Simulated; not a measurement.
**Sc: optical spectrum from first principles**

What colour and refractive index does Sc have at this level of theory?

Main program and level: unnamed code; DFT, PBE, plane-wave PAW, default files, scalar-relativistic, independent-particle optical response without local fields.

## Step 1: Starting point

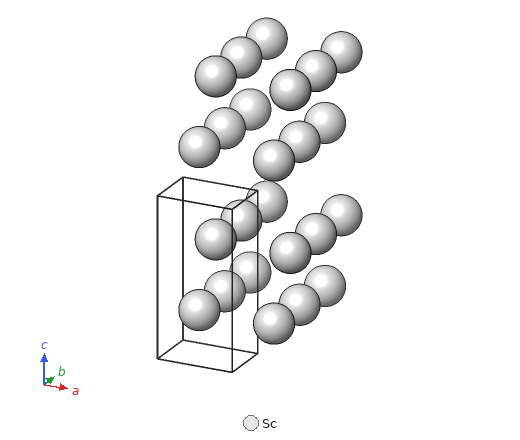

The starting structure, seen slightly off an axis (scandium white). 2×3×2 cells are drawn.

## Step 2: Ground state and bands

The self-consistent density comes first; it also tells whether there is a gap, which decides the occupations and the need for a Drude term.

This step: DFT, PBE, plane-wave PAW, default files, scalar-relativistic, ground state.

The input, input.yaml:

```yaml
crystal:
  lattice:
    - [3.309, 0.0, 0.0]
    - [-1.6545, 2.8656780611, 0.0]
    - [0.0, 0.0, 5.2733]
  atoms:
    - { symbol: Sc, position: [0.6666666667, 0.3333333333, 0.75] }
    - { symbol: Sc, position: [0.3333333333, 0.6666666667, 0.25] }
kpoints:
  mp_grid: { grid: [8, 8, 4] }
  band_path:
    path:
      - [[0.0, 0.0, 0.0], [0.5, 0.0, 0.0], [0.33333333, 0.33333333, 0.0], [0.0, 0.0, 0.0], [0.0, 0.0, 0.5], [0.5, 0.0, 0.5], [0.33333333, 0.33333333, 0.5], [0.0, 0.0, 0.5]]
      - [[0.5, 0.0, 0.5], [0.5, 0.0, 0.0]]
      - [[0.33333333, 0.33333333, 0.0], [0.33333333, 0.33333333, 0.5]]
    npoints: 6
scf:
  occupations: { method: fermi_dirac, width: 0.05 }
  n_extra_bands: 6
hamiltonian:
  xc: pbe
  pseudopotentials: { kind: paw }
output:
  forces: true
  stress: true
  populations: true
  write_bands: true
  write_density: true
  write_potential: true
  elf: true
  volumetric_format: npy
```

On the command line:

```bash
> dft run input.yaml --threads 4 --pin off --max-ram 8192MiB --backend cpu --events-out ev --progress --plain --runs-dir out
```

Numbers of over 12 decimals in the logs are rounded to 6 here.

The log of the run:

```text
scf.n_extra_bands = 6 over 11 filled bands (N_el = 22.0): the run solves 17 bands
Engine: dft, x86_64-unknown-linux-gnu
Pseudopotentials: kind: paw
Pseudopotential: Sc, paw, valence charge 11, recommended cutoff 420 eV (normal), Sc.paw
Functional definition: PBE
  parameter kappa = 0.804
  parameter beta = 0.066725
  exchange = pbe_x(kappa = kappa, mu = beta*pi^2/3)
  correlation = pbe_c(beta = beta)
Crystal: 2 atoms, lattice volume = 50.004 Å³
Basis set: ecut = 420 eV, 989 PW (Γ), exchange–correlation on 48×48×72 points (8 copies of the dense FFT grid, shifted against one another)
Bands: 17, of which v1, the nominal top of the filled ones, is band 11 counted from 1 (10 counted from 0)
Symmetry: 24 space group operations
Space group: P63/mmc (ITA 194), of the structure as read, at distance tolerance 3.7e-5 Å
k-points: 30 of 256
Non-local potential: Sc, projectors of the file, l = 0: 3, l = 1: 2, l = 2: 3, l = 3: 1
PAW form: soft (Blöchl's): semilocal exchange-correlation on the pseudo side does not see the compensation charge
PAW one-centre angular grid: Sc, 590 points (default); XC on 64 Gauss nodes
Initial density: superposition of atomic densities (neutral atoms: chi_scale 0, normalization atom), corrected by the library's trained network
Initial wavefunctions: pseudopotential atomic-orbital guess
Functional: x = pbe(κ = 0.804, μ = 0.219515), c = pbe(β = 0.066725)
SCF iter   1: F=—  HF=-4271.635691 eV  |F-HF|=—  |Δ(HF+E_count)|=         —  Δρ=2.15e-3  dr2=1.76e-3  ethr=1.77e-3  ⟨swp⟩=4.2  Hψ=2163  notcnv=0
preconditioner: auto → none  [metal: Δε(μ)=0.043 eV  Ē_g=3.079 eV  σ=0.050 eV  W_gap=0.21  n_scr=8 (ndim 8)  ℏωp=12.9 eV  f_vac=0.000  D(μ)=3.37/eV (n_scr^D=34)  sad-step TF]
SCF iter   2: F=—  HF=-4271.634919 eV  |F-HF|=—  |Δ(HF+E_count)|=   7.72e-4  Δρ=1.25e-3  dr2=6.97e-4  ethr=8.02e-6  ⟨swp⟩=1.1  Hψ=774  notcnv=0
SCF iter   3: F=—  HF=-4271.634968 eV  |F-HF|=—  |Δ(HF+E_count)|=   4.88e-5  Δρ=1.16e-4  dr2=6.25e-6  ethr=3.17e-6  ⟨swp⟩=2.0  Hψ=590  notcnv=0
SCF iter   4: F=—  HF=-4271.634939 eV  |F-HF|=—  |Δ(HF+E_count)|=   2.86e-5  Δρ=2.07e-5  dr2=1.89e-7  ethr=2.84e-8  ⟨swp⟩=2.9  Hψ=859  notcnv=0
iter 5 did not close the SCF: its close was put off for the readings that it lacked (scf_convergence_deferred on its scf_iter line)
SCF iter   5: F=-4271.634939 eV  HF=-4271.634939 eV  |F-HF|=1.20e-8  |Δ(HF+E_count)|=   5.33e-9  Δρ=6.36e-6  dr2=1.72e-8  ethr=8.61e-10  ⟨swp⟩=2.0  Hψ=797  notcnv=0
SCF iter   6: F=-4271.634939 eV  HF=-4271.634939 eV  |F-HF|=7.82e-11  |Δ(HF+E_count)|=   4.57e-9  Δρ=7.86e-7  dr2=1.99e-10  ethr=7.84e-11  ⟨swp⟩=4.2  Hψ=2403  notcnv=0
SCF 1 converged in 6 iterations: F = -4271.634939 eV  dr2 = 1.99e-10
  greatest PAW one-centre occupation: 0.998 electrons in one spin orbital (limit 2), on the Sc atom at site 1 (counted from 0), in its partial waves of l = 0
NSCF: frozen V_eff on 57 k-points
SCF converged after 6 iterations
Free energy (F): -4271.634939 eV
Harris-Foulkes:  -4271.634939 eV  (|F-HF|=7.82e-11)
Internal energy: -4271.605315 eV  (E = F + TS)
E sigma→0 (E₀):  -4271.620127 eV
Entropy (-TS):   -0.029624 eV (-14.812 meV/atom)
Fermi energy:    9.103008 eV
--- Per-component energies (eV) ---
  E_band       = -341.595655
  E_kinetic    = 520.059623
  E_local      = -1698.065185  (includes V_loc(G=0)·N_el)
  E_nonlocal   = 166.277181
  E_hartree    = 579.647803
  E_xc         = -207.882521
  E_vxc        = -257.246662  (∫ρ·V_xc dr)
  E_paw        = -1910.854539  (= ΣΔE_a)
  E_vpaw       = -231.915779  (= ΣTr[D̂ρ^β])
  E_aug_tail   = 0.000021  (compensation charges beyond the density's cutoff)
  E_ewald      = -1720.787699
  E_smearing   = -0.029624  (= −TS)
  E_closure    = 0.000000  (closes the sum)
  Σ components = -4271.634939   (vs F -4271.634939, Δ=0.00e0)
--- Forces (eV/Å), atoms counted from 1 ---
  atom   1  Sc     0.00000000     0.00000000     0.00000000
  atom   2  Sc     0.00000000    -0.00000000     0.00000000
  max |Σ_I F_I| component: 9.25e-18 eV/Å
--- Stress (GPa, compression-positive) ---
       -0.158820       0.000000       0.000000
        0.000000      -0.158820       0.000000
        0.000000       0.000000      -2.041460
  P = ⅓ Tr σ = -0.7864 GPa (-7.864 kbar)
--- Band table (eV; the first three rows and the last of 30) ---
  k-point 0: bands = [... 7 lower, -18.7590, 3.9976, 7.4426, 9.5130, 10.6894, 10.6894, 10.8068, 11.0966, ... 2 higher]
  k-point 1: bands = [... 7 lower, -18.7911, 4.3953, 6.8085, 9.5485, 10.5535, 10.5862, 10.5862, 10.9056, ... 2 higher]
  k-point 2: bands = [... 7 lower, -18.8111, 5.4759, 5.4759, 9.9844, 9.9844, 10.6331, 10.6331, 10.6331, ... 2 higher]
  k-point 29: bands = [... 7 lower, -18.8330, 8.3892, 8.3892, 9.2631, 9.2631, 9.3673, 9.3673, 11.4250, ... 2 higher]
--- Löwdin populations: 2 sites ---
  site symbol       q [e]
     0     Sc     10.8635
     1     Sc     10.8635
  spilling = 0.012409 (of n_electrons = 22.000000)
```

Run time: 1.3 s. Hardware: 4 threads of Intel Xeon Platinum 8259CL at 2.50GHz (Skylake/Cascade Lake), shared host; peak memory 0.44 GiB.

Read-outs, printed or worked out from the files:

- free energy: -4271.6349 eV
- Fermi energy: 9.103 eV
- electrons: 22
- symmetry operations: 24
- pressure: -0.7864 GPa
- volume: 50.00 Å³
- gap on the path: 0 eV

There are states at the Fermi level within the smearing, so the occupations stay smeared and the carriers get a Drude term. The cell is left with a pressure of -0.8 GPa, as it stands unrelaxed at this level.

The electronic bands at the labelled points (eV, zero at the Fermi level; # counts the bands kept):

| point | #1 | #2 | #3 | #4 | #5 | #6 |
| --- | --- | --- | --- | --- | --- | --- |
| Γ | -5.11 | -1.66 | 0.41 | 1.59 | 1.59 | 1.70 |
| M | -1.59 | -1.04 | -0.68 | -0.30 | 1.20 | 1.41 |
| K | -0.66 | -0.66 | -0.59 | -0.45 | 0.98 | 0.98 |
| Γ | -5.11 | -1.66 | 0.41 | 1.59 | 1.59 | 1.70 |
| A | -3.63 | -3.63 | 0.88 | 0.88 | 1.53 | 1.53 |
| L | -1.46 | -1.46 | 0.04 | 0.04 | 1.23 | 1.23 |
| H | -0.39 | -0.39 | -0.12 | -0.12 | 0.25 | 0.25 |
| A | -3.63 | -3.63 | 0.88 | 0.88 | 1.53 | 1.53 |
| jump to L | -1.46 | -1.46 | 0.04 | 0.04 | 1.23 | 1.23 |
| M | -1.59 | -1.04 | -0.68 | -0.30 | 1.20 | 1.41 |
| jump to K | -0.66 | -0.66 | -0.59 | -0.45 | 0.98 | 0.98 |
| H | -0.39 | -0.39 | -0.12 | -0.12 | 0.25 | 0.25 |

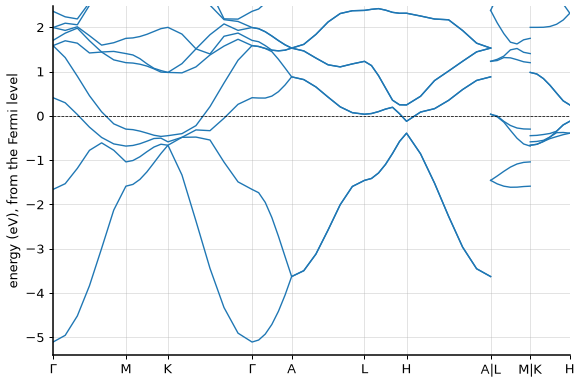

Electronic bands along the path.

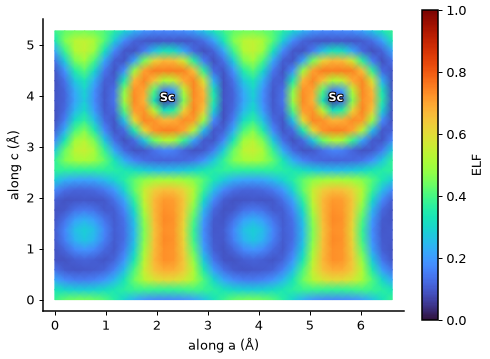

ELF in the ac plane at fractional y = 0.333, with atoms of Sc within 0.2 Å of it. It is the smooth field of the valence electrons, not physical close to the nuclei.

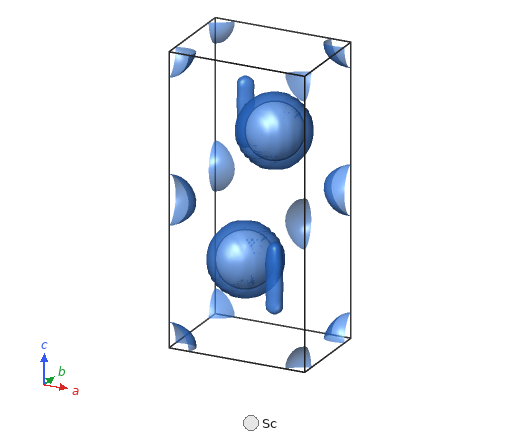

Surface of ELF = 0.72.

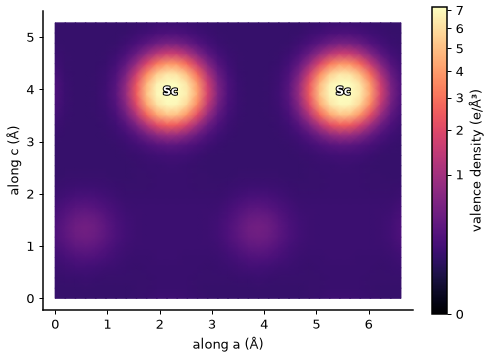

Valence density in the ac plane at fractional y = 0.333, with atoms of Sc within 0.2 Å of it. It is the smooth field of the valence electrons, not physical close to the nuclei. The colour scale is stretched toward low values.

## Step 3: Spectrum

With the density converged, the vertical transitions are summed over the zone.

This step: DFT, PBE, plane-wave PAW, default files, scalar-relativistic, independent-particle optical response without local fields.

input.yaml, the sections that differ from step 2:

```yaml
kpoints:
  mp_grid: { grid: [10, 10, 6] }
scf:
  occupations: { method: fermi_dirac, width: 0.05 }
output:
  optics:
    e_range: [0, 20]
    de: 0.05
    sigma: 0.1
    drude_damping: 0.03
    nscf_kmesh: { grid: [12, 12, 7] }
    bands: { spectra_wanted_up_to: 20 }
# crystal, hamiltonian: as in step 2
```

The log of the run:

```text
[...]
Crystal: 2 atoms, lattice volume = 50.004 Å³
Basis set: ecut = 420 eV, 989 PW (Γ)
Bands: 15, of which v1, the nominal top of the filled ones, is band 11 counted from 1 (10 counted from 0)
[... 1 set-up line as in the run before ...]
[...]
k-points: 56 of 600
[...]
SCF iter   1: F=—  HF=-4271.628307 eV  |F-HF|=—  |Δ(HF+E_count)|=         —  Δρ=1.89e-3  dr2=1.75e-3  ethr=1.77e-3  ⟨swp⟩=3.4  Hψ=3548  notcnv=0
[...]
SCF iter   7: F=-4271.627803 eV  HF=-4271.627803 eV  |F-HF|=9.09e-13  |Δ(HF+E_count)|=  7.91e-11  Δρ=5.01e-8  dr2=5.03e-13  ethr=1.00e-12  ⟨swp⟩=1.0  Hψ=2596  notcnv=0
SCF 1 converged in 7 iterations: F = -4271.627803 eV  dr2 = 5.03e-13
[...]
NSCF: frozen V_eff on 76 k-points
output.optics: what the bands over the 38 summed would add to eps1, eps2 and the energy-loss function is held between a lower and an upper bound (8 Lanczos steps). eps1, eps2 and their loss function (loss_summed_bands) are given on every row as the summed bands alone make them. Along an axis, on a row where the two bounds hold the loss function to about 1 % of the greater of itself and 0.5 % of |1/eps|, its cell (loss_completed) is given, with the completed eps1 and eps2 that it is formed of (a cell that is left empty reads nan in the table and null in the record). The two bounds hold it so along every axis on all 400 rows up to 20.000 eV. [rest of the remark cut]
SCF converged after 7 iterations
Free energy (F): -4271.627803 eV
[...]
Internal energy: -4271.590519 eV  (E = F + TS)
E sigma→0 (E₀):  -4271.609161 eV
Entropy (-TS):   -0.037284 eV (-18.642 meV/atom)
Fermi energy:    9.095281 eV
[...]
--- Band table (eV; the first three rows and the last of 56) ---
  k-point 0: bands = [... 7 lower, -18.7672, 3.9973, 7.4417, 9.5110, 10.6912, 10.6912, 10.8028, 11.0985]
  k-point 1: bands = [... 7 lower, -18.7858, 4.1762, 7.1496, 9.5027, 10.6258, 10.6258, 10.6860, 11.0032]
  k-point 2: bands = [... 7 lower, -18.7961, 4.6919, 6.3851, 9.6460, 10.3757, 10.5719, 10.5719, 10.8033]
  k-point 55: bands = [... 7 lower, -18.8373, 8.4766, 8.4766, 9.1389, 9.1389, 9.4036, 9.4036, 11.3965]
```

Wall time 36 s (4 threads); peak memory 1.2 GiB.

Read-outs, printed or worked out from the files:

```
main peak of the optical conductivity above 1 eV, first axis : 5.920 eV
centre of weight of the strongest loss peak in the window    : 12.50 eV
Drude plasma energy, first axis                              : 2.935 eV
bands summed                                                 : 38
spectra valid up to                                          : 23.64 eV
program's estimate of the k-sum error in Im epsilon          : 0.16 %
electrons in the f-sum                                       : 14.74
```

The Im ε has structure finer than the step of the table below, so its rows give means over 1 eV, whole bins alone (the curve runs from 0.3 to 20 eV). Peaks (eV: height): E ∥ x or y 1.1: 31.0, 5.9: 12.9; E ∥ z 1.6: 28.4, 5.8: 8.93.

The Im ε by photon energy; means over each step:

| photon energy (eV) | E ∥ x or y | E ∥ z |
| --- | --- | --- |
| 1 | 28.3 | 15.9 |
| 2 | 19.5 | 24.5 |
| 3 | 8.08 | 8.73 |
| 4 | 6.06 | 5.81 |
| 5 | 2.39 | 2.19 |
| 6 | 6.02 | 4.74 |
| 7 | 3.02 | 3.00 |
| 8 | 2.59 | 2.93 |
| 9 | 1.16 | 1.03 |
| 10 | 0.679 | 0.341 |
| 11 | 0.479 | 0.341 |
| 12 | 0.304 | 0.274 |
| 13 | 0.227 | 0.223 |
| 14 | 0.174 | 0.200 |
| 15 | 0.135 | 0.133 |
| 16 | 0.111 | 0.123 |
| 17 | 0.0915 | 0.0748 |
| 18 | 0.0776 | 0.0752 |
| 19 | 0.0644 | 0.0671 |

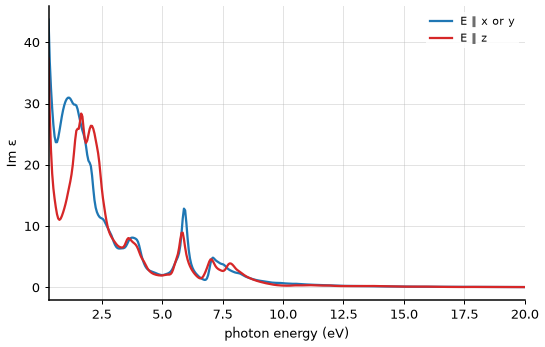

Im ε, plotted against photon energy.

Table of Re ε by photon energy:

| photon energy (eV) | E ∥ x or y | E ∥ z |
| --- | --- | --- |
| 1 | 11.5 | 3.00 |
| 2 | -6.34 | 0.458 |
| 3 | -4.44 | -6.57 |
| 4 | -4.18 | -5.19 |
| 5 | -0.0652 | -0.916 |
| 6 | -5.47 | -4.15 |
| 7 | 1.35 | -0.311 |
| 8 | -2.00 | -2.37 |
| 9 | -1.50 | -1.88 |
| 10 | -0.805 | -0.848 |
| 11 | -0.415 | -0.263 |
| 12 | -0.104 | -0.0594 |
| 13 | 0.164 | 0.227 |
| 14 | 0.337 | 0.336 |
| 15 | 0.487 | 0.502 |
| 16 | 0.627 | 0.593 |
| 17 | 0.721 | 0.711 |
| 18 | 0.820 | 0.823 |
| 19 | 0.909 | 0.902 |
| 20 | 0.991 | 0.981 |

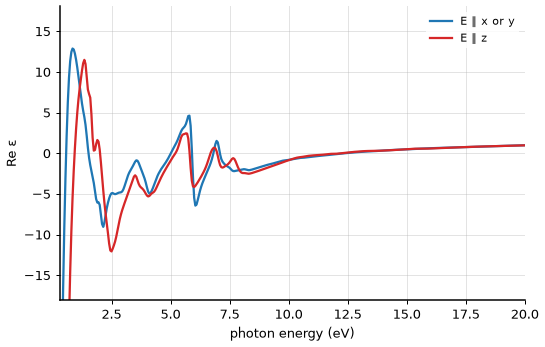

Re ε against photon energy. Below 1 eV the curve runs off the scale.

The loss function −Im 1/ε at q → 0 has structure finer than the step of the table below, so its rows give means over 2 eV, whole bins alone (the curve runs from 0.3 to 20 eV). Peaks (eV: height): E ∥ x or y 6.8: 0.792, 12.4: 3.89; E ∥ z 12.3: 4.25.

Table of loss function −Im 1/ε at q → 0 by energy loss; means over each step:

| energy loss (eV) | E ∥ x or y | E ∥ z |
| --- | --- | --- |
| 2 | 0.0530 | 0.0439 |
| 4 | 0.180 | 0.140 |
| 6 | 0.239 | 0.276 |
| 8 | 0.241 | 0.229 |
| 10 | 0.663 | 0.645 |
| 12 | 2.72 | 2.99 |
| 14 | 1.38 | 1.25 |
| 16 | 0.296 | 0.315 |
| 18 | 0.116 | 0.106 |

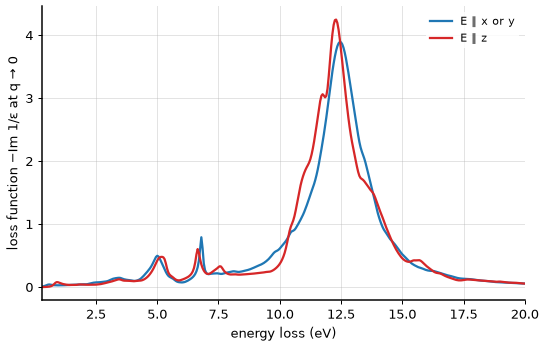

Loss function −Im 1/ε at q → 0 against energy loss.

Table of refractive index n and extinction k by photon energy:

| photon energy (eV) | n, E ∥ x or y | k, E ∥ x or y | n, E ∥ z | k, E ∥ z |
| --- | --- | --- | --- | --- |
| 2 | 2.74 | 3.72 | 3.63 | 3.56 |
| 4 | 1.48 | 2.52 | 1.22 | 2.58 |
| 6 | 1.79 | 2.95 | 1.15 | 2.34 |
| 8 | 0.765 | 1.61 | 0.915 | 1.79 |
| 10 | 0.352 | 0.964 | 0.160 | 0.935 |
| 12 | 0.325 | 0.458 | 0.341 | 0.419 |
| 14 | 0.597 | 0.140 | 0.603 | 0.165 |
| 16 | 0.795 | 0.0685 | 0.774 | 0.0782 |
| 18 | 0.906 | 0.0426 | 0.908 | 0.0417 |
| 20 | 0.996 | 0.0279 | 0.991 | 0.0275 |

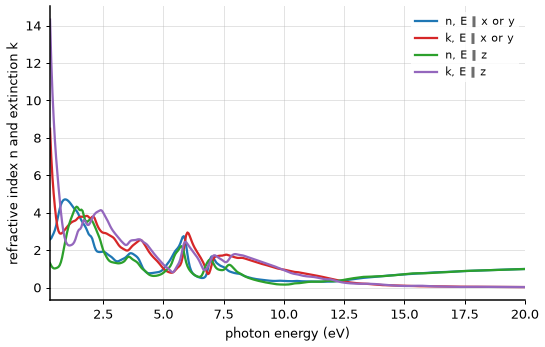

Refractive index n and extinction k, plotted against photon energy.

The reflectivity at normal incidence has structure finer than the step of the table below, so its rows give means over 1 eV, whole bins alone (the curve runs from 0.3 to 20 eV). Peaks (eV: height): E ∥ x or y 2.1: 63.5, 4.2: 59.3, 6.2: 64.6, 8.9: 54.1; E ∥ z 2.6: 68.2, 4.4: 63.2, 6.2: 56.3, 7.2: 40.5, 9.8: 72.3.

Reflectivity at normal incidence against photon energy; means over each step:

| photon energy (eV) | E ∥ x or y (%) | E ∥ z (%) |
| --- | --- | --- |
| 1 | 56.4 | 59.7 |
| 2 | 60.0 | 59.6 |
| 3 | 50.2 | 60.2 |
| 4 | 50.6 | 56.9 |
| 5 | 26.1 | 34.9 |
| 6 | 47.6 | 45.2 |
| 7 | 34.5 | 32.3 |
| 8 | 46.9 | 44.2 |
| 9 | 53.7 | 63.7 |
| 10 | 48.6 | 67.9 |
| 11 | 42.3 | 43.6 |
| 12 | 33.1 | 29.1 |
| 13 | 15.9 | 12.4 |
| 14 | 7.26 | 6.99 |
| 15 | 3.34 | 3.19 |
| 16 | 1.51 | 1.75 |
| 17 | 0.737 | 0.773 |
| 18 | 0.296 | 0.283 |
| 19 | 0.0923 | 0.101 |

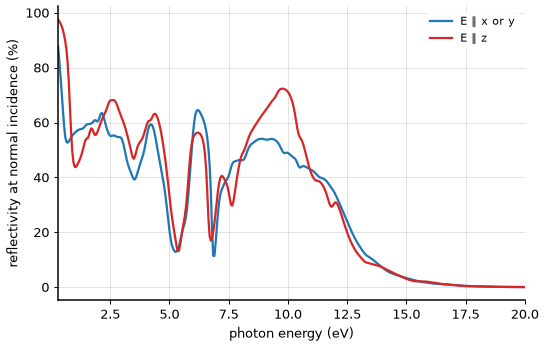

Reflectivity at normal incidence against photon energy.

At chosen wavelengths:

| wavelength (nm) | n xy | k xy | R (%) xy | 1/α xy | n z | k z | R (%) z | 1/α z |
| --- | --- | --- | --- | --- | --- | --- | --- | --- |
| 1064 | 4.47 | 3.459 | 57.3 | 24 nm | 3.66 | 2.268 | 45.5 | 37 nm |
| 450 | 1.72 | 2.804 | 54.9 | 13 nm | 1.44 | 3.393 | 67.1 | 11 nm |
| 405 | 1.41 | 2.436 | 52.0 | 13 nm | 1.31 | 2.785 | 60.0 | 12 nm |
| 365 | 1.58 | 2.026 | 41.3 | 14 nm | 1.43 | 2.307 | 49.1 | 13 nm |
| 308 | 1.40 | 2.533 | 54.0 | 9.7 nm | 1.17 | 2.573 | 58.7 | 9.5 nm |
| 248 | 0.99 | 1.019 | 20.9 | 19 nm | 0.79 | 1.240 | 33.5 | 16 nm |
| 193 | 0.58 | 1.859 | 61.2 | 8.3 nm | 0.59 | 1.579 | 53.0 | 9.7 nm |

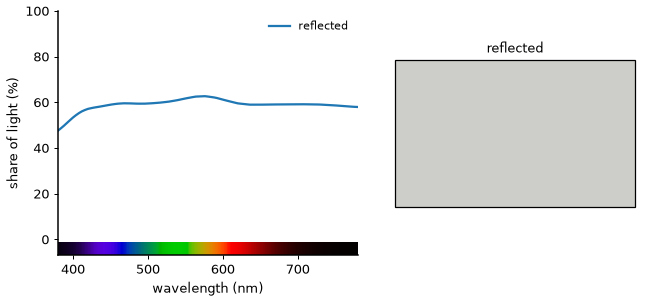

Light reflected across the visible range, with the colour that it makes of daylight (sRGB).

In reflection the computed colour is light grey: x = 0.315, y = 0.334, luminous reflectivity 61 %.

## Step 4: Summary of results

```yaml
gap_on_the_path: 0 eV
main_peak_of_the_optical_conductivity_above_1_ev_first_axis: 5.92 eV
drude_plasma_energy_first_axis: 2.93 eV
centre_of_weight_of_the_strongest_loss_peak_in_the_window_first_axis: 12.5 eV
```

In words: At this level (PBE, independent particles) Sc is a metal with a Drude plasma energy of 2.9 eV along x, 2.9 eV along y and 4.6 eV along z; it reflects 61 % at 550 nm for E ∥ x. Along x the bare Drude plasma energy is 2.9 eV; Re ε first rises through zero at 0.58 eV, far lower, because interband transitions screen the carriers. Im ε is 24 there, so the loss peak at that energy is weak. The strongest loss structure up to 20 eV has its centre of weight at 12.5 eV; a free-electron gas of the 14.7 electrons in the f-sum would put its plasmon at 20.2 eV. In reflection the computed colour is light grey: x = 0.315, y = 0.334, luminous reflectivity 61 %. In the base run ε includes the program's bounded estimate of what the bands above those summed add. The carriers' damping of 0.03 eV is typed, not computed; at 0.8 eV the carriers give 2 % of Im ε along the first axis; the rest comes from the sum over bands, which at low energy also holds close bands and the noise of the mesh. The Fermi-Dirac width of 0.05 eV acts as an electron temperature of 580 K in the carriers' term.

[Logs are printed without paths, hosts, clocks, repeated set-up lines and the standing remarks that a program may print on its own settings, such as how far it seeks lower states.]

[Hosts, paths, dates, database ids (printed as entryN), source tags and the programs' standing remarks are cut or masked in the printed files.]
